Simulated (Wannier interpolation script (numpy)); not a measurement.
# Anomalous Hall conductivity of FeCo from two sets of Wannier functions

FeCo, cubic, space group Pm3̄m (No. 221); a = 2.857 Å. One run (PBEsol with spin–orbit coupling in the unnamed code) was turned into two sets of Wannier functions: one by projecting on atomic orbitals, one whose spread was then minimised. The physics shouldn't depend on this choice, so the difference hints at the error of the interpolation and of the sums, which run over 90 × 90 × 90 and 60 × 60 × 60 points. Counted along the magnetisation, which points along a cube edge, with Fermi occupations at 300 K.

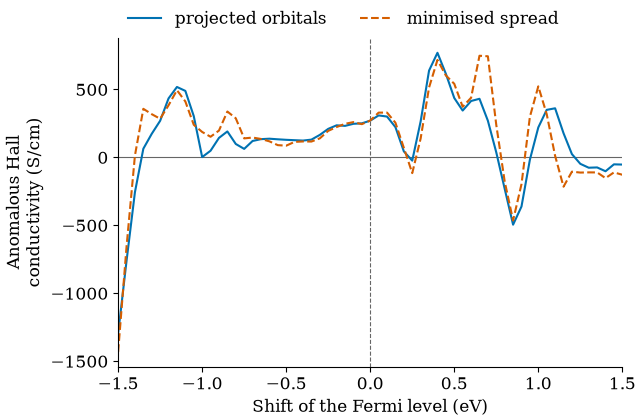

At the Fermi level the anomalous Hall conductivity is 270 with the projected orbitals and 271 S/cm with the minimised spread. Over the range shown the curves lie at most 474 S/cm apart, at +0.70 eV, or 33 % of the largest value. What impurities add to the effect isn't part of this sum.

Unless a measurement is named, the values are calculated.

Measured cost of the runs behind these results (Wannier interpolation script, PBEsol, spin-orbit, FeCo, 2 atoms, k-mesh 5×5×5, cutoff 1040 eV), all on 4 threads of Arm Neoverse N1, shared host:

| run | wall time |
| --- | --- |
| sums over meshes up to 90×90×90 | 4.6 min |
| sums over meshes up to 25×25×25 | 30 s |

Each time is that of one step. Some steps read the files of earlier runs, which need not all be listed here.
